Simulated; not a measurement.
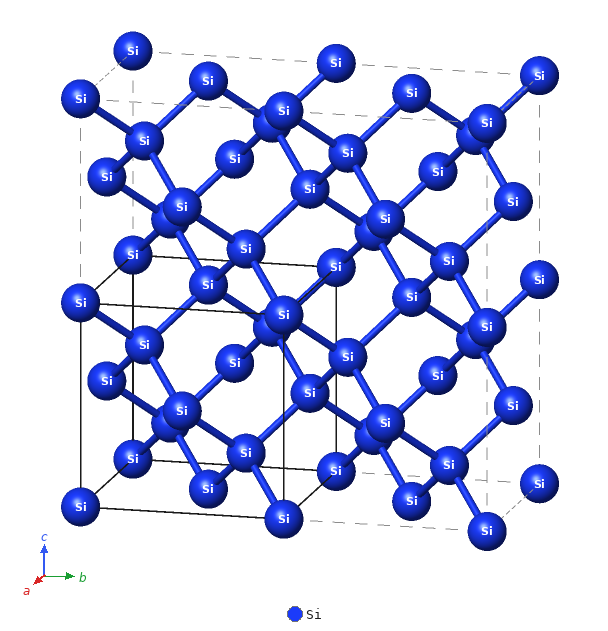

This ball-and-stick model is shown slightly off an axis. A block of 1×2×2 cells is shown, with one conventional unit cell in solid outline.

What can be read from this drawing?

- The element is silicon.
- It is face-centred cubic, space group Fd-3m (No. 227).
- The structure is of the kind named diamond.
- The cell holds eight atoms.
- Around each Si lie four Si in a tetrahedral arrangement.
- The bonds build a three-dimensional framework.

Provenance: a structure listed in the Materials Project. Earlier steps of the study may have refined or changed the cell and positions. It was run through an electronic-structure code as a DFT input.

Timing: the run behind this took 0.59 s of wall time on 4 threads of Intel Xeon 6975P-C (Granite Rapids). Shared host; development build.
